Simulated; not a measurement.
# H_i (antibonding, by C) in C (Fd-3m), charge −1, part 2 of 2

Aim: the structure, spin and electronic states of H_i (antibonding, by C) in C (Fd-3m) with charge −1. The model is a cell of 128 host atoms with 1 H put in.

Plane-wave PAW DFT, PBEsol; relaxation and single points of a defect supercell at fixed charge in a uniform background.

So far: Set-up; Relaxing the atoms, PBEsol.

### Step 3. Single point

Level of this step: plane-wave PAW DFT, PBEsol; single point of a charged defect supercell on the structure relaxed with PBEsol; PAW set soft_1.

The relaxed structure is kept and the sampling changed to a 2×2×2 shifted mesh. This run also reports how far each state near the gap is spread.

The sampling is now a 2×2×2 shifted mesh.

File qm1.point/input.yaml:

```yaml
crystal:
  checkpoint: "../qm1.relax.run"
  host: checkpoint
total_charge: -1
basis:
  ecutwfc: 420
  xc_grid: 2
hamiltonian:
  xc: pbesol
  pseudopotentials: { kind: paw, paw: { folder: soft_1 }, xc_functional: pbe }
kpoints:
  mp_grid: { grid: [2, 2, 2], shift: [0.5, 0.5, 0.5] }
scf:
  occupations: { method: fermi_dirac, width: 0.01 }
  max_iter: 60
output:
  forces: true
  eigenvalues: true
  charged_corrections:
    epsilon: 5.87
    static_epsilon: 5.87
    defect_position: [0.634029, 0.455324, 0.455324]
  eigenstates: { localisation: true }
  populations: true
  band_densities: [{ bands: [v1, v1] }, { bands: [c1, c1] }]
  write_density: true
  write_potential: true
  volumetric_format: npy
  elf: true
checkpoint:
  read: "../qm1.relax.run"
  write: "../qm1.point.run"
  compress: false
  write_wavefunctions: false
  write_every: 100000
```

Started as:

```
$ dft run input.yaml --threads 4 --pin off --max-ram 7536MiB --backend cpu --events-out ev --progress --plain --runs-dir out
```

Numbers of over 12 decimals in the logs are rounded to 6 here.

What it wrote:

```text
[...]
Warning: the atoms were moved onto the symmetric positions of the space group found under crystal.symmetry.tolerance 1.0e-5 (fractional; [...]
Warning: checkpoint.read: the run can stay near the saved state's solution: 4 site(s) moved relative to the saved geometry (max |Δs| = 3.035e-6 fractional); [...]
crystal.checkpoint: the structure is that of <dir>, a `relax` run, at its step 8: its result, under pbesol at a charge of -1 e; 129 atoms read, 0 with a starting moment; crystal.structure_sha256 for this input is
[...]
Crystal: 129 atoms, lattice volume = 718.100 Å³
Basis set: ecut = 420 eV, 14163 PW (Γ), exchange–correlation on 144×144×144 points (8 copies of the dense FFT grid, shifted against one another)
Bands: 386, of which v1, the nominal top of the filled ones, is band 257 counted from 1 (256 counted from 0)
Symmetry: 2 space group operations
[...]
k-points: 3 of 8 (time reversal used)
[...]
iter 1 solved again at ethr=4.76e-6 eV; its pass at ethr=3.10e-3 eV (dr2=2.45e-2 eV) is discarded
[...]
SCF iter   6: F=-31566.770899 eV  HF=-31566.770899 eV  |F-HF|=6.22e-9  |Δ(HF+E_count)|=   2.69e-8  Δρ=1.92e-6  dr2=1.96e-8  ethr=1.95e-11  ⟨swp⟩=15.0  Hψ=7513  notcnv=0
SCF 1 converged in 6 iterations: F = -31566.770899 eV  dr2 = 1.96e-8
[...]
SCF converged after 6 iterations
Free energy (F): -31566.770899 eV
[...]
Internal energy: -31566.770899 eV  (E = F + TS)
E sigma→0 (E₀):  -31566.770899 eV
Fermi energy:    17.017287 eV
[...]
--- Forces (eV/Å), atoms counted from 1 ---
  atom   1  C      0.03951627     0.02920898     0.02920898
  atom   2  C     -0.02352618    -0.03571326    -0.03571326
  [... 75 atoms left out ...]
  atom  78  C     -0.04406971    -0.09600462    -0.19582562
  [... 5 atoms left out ...]
  atom  84  C     -0.04406971    -0.19582562    -0.09600462
  atom  85  C     -0.12826695     0.26592897     0.26592897
  atom  86  C      0.04086197    -0.01375602    -0.01375602
  [... 21 atoms left out ...]
  atom 108  C     -0.10873146    -0.05159727    -0.05159727
  atom 109  C     -0.12025569     0.20131579    -0.17181897
  [... 5 atoms left out ...]
  atom 115  C     -0.12025569    -0.17181897     0.20131579
  atom 116  C      0.00124273    -0.00554607    -0.01224623
  atom 117  C      0.05494643     0.04351766     0.04351766
  [... 11 atoms left out ...]
  atom 129  H      0.19014216    -0.02907328    -0.02907328
  max |Σ_I F_I| component: 2.91e-5 eV/Å
--- Charged-cell corrections in eV (Makov–Payne, q = -1.000 e, ε = 5.870) ---
[...]
E_corr1          = +0.395605  (monopole, q²α_M/2εL)
[...]
--- Band table (eV) ---
[...]
[... further k-points left out ...]
--- Löwdin populations: 129 sites ---
  site symbol       q [e]
     0      C      3.9923
     1      C      3.9928
  [... 75 atoms left out ...]
    77      C      4.0006
  [... 5 atoms left out ...]
    83      C      4.0006
    84      C      4.0852
    85      C      4.0001
  [... 21 atoms left out ...]
   107      C      4.0000
   108      C      4.0002
  [... 5 atoms left out ...]
   114      C      4.0002
   115      C      4.0000
   116      C      3.9992
  [... 11 atoms left out ...]
   128      H      0.8766
  spilling = 0.003357 (of n_electrons = 514.000000)
--- Band densities, each state counted as filled ---
  window                                       electrons  max residual (eV)  cut levels
  bands: [v1, v1]                               2.000000             2.3e-9           0
  bands: [c1, c1]                               2.000000             1.7e-4           0
```

Wall time 79 s (4 threads of Arm Neoverse V2, shared host); peak memory 3.9 GiB.

Reading the cycles: dr2 is the Hartree energy of the density residual (eV), the measure of convergence; HF is the Harris–Foulkes estimate of the energy, which meets the free energy F at convergence.

Under PBEsol at a 2×2×2 shifted mesh the largest force component on this structure is 0.27 eV/Å, so it isn't at rest in these settings.

From eigenstates.tsv, first k-point; energies on the run's zero. The participation number counts the atoms that a state is spread over, of 129; bands count from 0.

```
spin  band  energy (eV)  occupation  participation  largest share on  share
both   251       12.261        2.00          127.2               C53   0.01
both   252       12.518        2.00           71.5               C85   0.06
both   253       12.810        2.00          122.1               C85   0.02
both   254       13.291        2.00          127.5               C55   0.01
both   255       13.450        2.00           78.9               C85   0.05
both   256       16.027        2.00            8.1               C54   0.30
both   257       18.020        0.00          121.1               C12   0.01
both   258       18.036        0.00          123.4               C96   0.01
both   259       18.049        0.00          120.1              C127   0.01
both   260       18.085        0.00          121.0                C6   0.01
both   261       18.104        0.00          118.4               C68   0.01
```

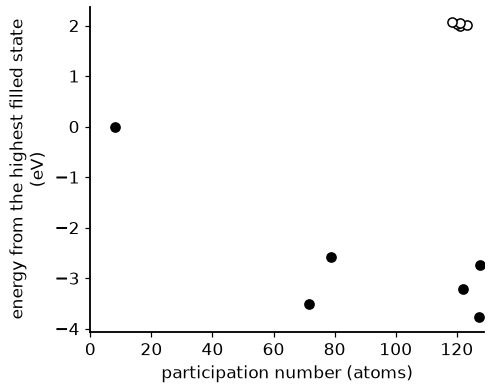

States next to the filling edge at the first k-point: energy against spread. Filled marks are occupied, open marks empty.

Under PBEsol at the first k-point of a 2×2×2 shifted mesh, the highest filled state is spread over 8 of 129 atoms, and the lowest empty one, 1.99 eV above it, is spread over 121 of 129 atoms.

Löwdin populations of the atoms near the centre, and their excess over far atoms of the same element, which can also hold differences between inequivalent host sites (the log counts sites from 0):

| atom | distance from the centre (Å) | electrons | excess |
| --- | --- | --- | --- |
| H129 | 0.33 | 0.877 | - |
| C85 | 0.78 | 4.085 | 0.093 |
| C86 | 1.61 | 4.000 | 0.007 |
| C84 | 1.61 | 4.001 | 0.008 |
| C78 | 1.61 | 4.001 | 0.008 |
| C115 | 1.78 | 4.000 | 0.007 |
| C117 | 1.78 | 3.999 | 0.007 |
| C109 | 1.78 | 4.000 | 0.007 |

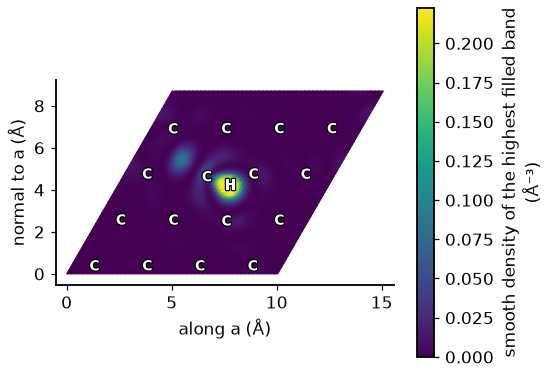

Smooth density of the highest filled band in the ac plane at fractional y = 0.455, through the centre, with atoms of C and H within 0.45 Å of it.

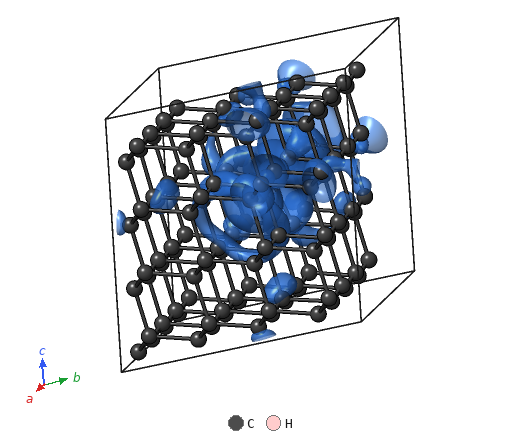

Surface of smooth density of the highest filled band = 0.01 Å⁻³, which holds about 70 % of the integral of its size. H lies hidden behind other atoms in this view.

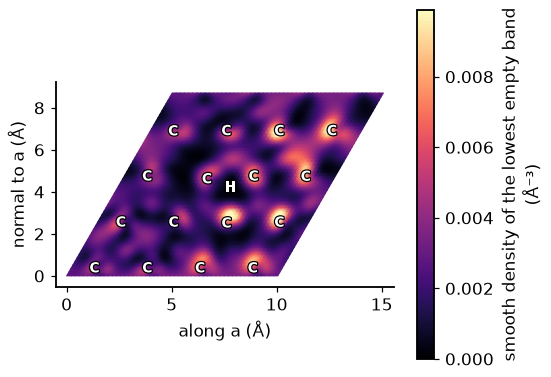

Smooth density of the lowest empty band in the ac plane at fractional y = 0.455, through the centre, with atoms of C and H within 0.45 Å of it.

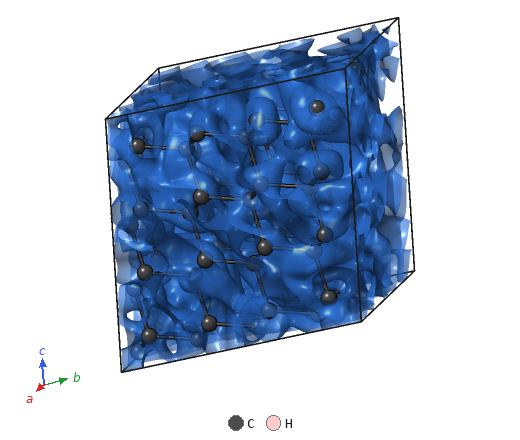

Surface of smooth density of the lowest empty band = 0.0026 Å⁻³, which holds about 70 % of the integral of its size. H lies hidden behind other atoms in this view.

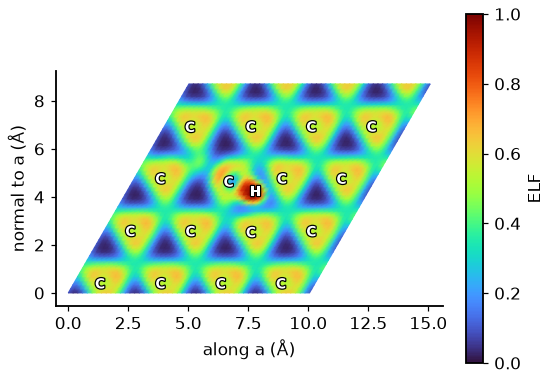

ELF in the ac plane at fractional y = 0.455, through the centre, with atoms of C and H within 0.45 Å of it. It is the smooth field of the valence electrons, not physical close to the nuclei.

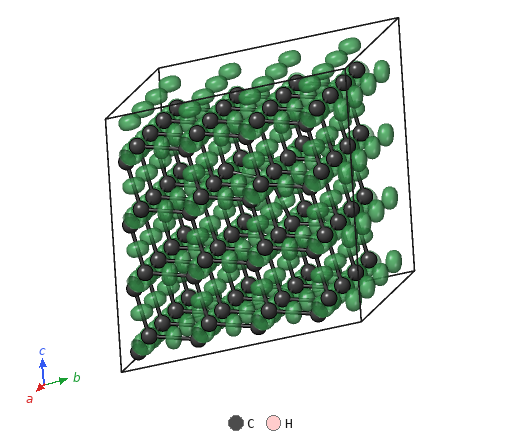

Surface of ELF = 0.85. H lies hidden behind other atoms in this view.

From the caveats of place-levels on the PBEsol run of this state at a 2×2×2 shifted mesh, each cut to its opening words:

- charge −1: it parts from the run at its places by a charge that spreads by about 2 Å along one vector (1.4 Å or more is wide), by its potential at epsilon 5.87, taken for [...]

### Step 4. What came out

| Item | Value |
| --- | --- |
| charge | −1 |
| total moment | none, the run has no spin polarisation |
| energy gained in the first finished relaxation of this state as set up | 8.65 eV, from the start as set up |
| largest displacement from the places given at the start | 0.32 Å |
| neighbours of H129 | C 1.11, C 1.62, C 1.62, C 1.63, C 1.75, C 1.75, C 1.76 Å |
| highest filled state at the first k-point | spread over 8 of 129 atoms |
| lowest empty state at the first k-point | 1.99 eV above it, spread over 121 of 129 atoms |

**Reading.** At charge −1 the cell relaxes by 8.65 eV from its start (a figure that depends in part on that start) in its first finished relaxation; after the last one (PBEsol) atoms stand up to 0.32 Å from the places given at the start; at the first k-point the highest filled state is spread over 8 of 129 atoms and the lowest empty one lies 1.99 eV above it. place-levels (PBEsol) holds charge −1 at 0 μB, and puts (0/−1) at 3.29 eV above the valence top, with a gap of 4.02 eV. The energy fell by 8.646 eV from the randomly displaced start; against the sites as typed, H129 ends farthest off, by 0.32 Å, once the mean shift is taken out. Against a neutral run at the same places, place-levels reads the difference in charge as wide (1.99 Å where it is widest against the cell, wide from 1.42 Å); the carrier so read can be that of either run. Keep in mind: PBEsol makes the gap too small and tends to spread out bound carriers; force components of up to 0.27 eV/Å remain in a run at the final settings.

[Logs are printed without paths, hosts, clocks, repeated set-up lines and the standing remarks that a program may print on its own settings, such as how far it seeks lower states.]

[Hosts, paths, dates, database ids (printed as entryN), source tags and the programs' standing remarks are cut or masked in the printed files.]

[A defect's name tells the site on which it was built; relaxed atoms can leave that site.]

[For some hosts the program warned that the k-mesh of the response run may be too coarse for force constants and the static dielectric constant; such warnings are not shown here.]
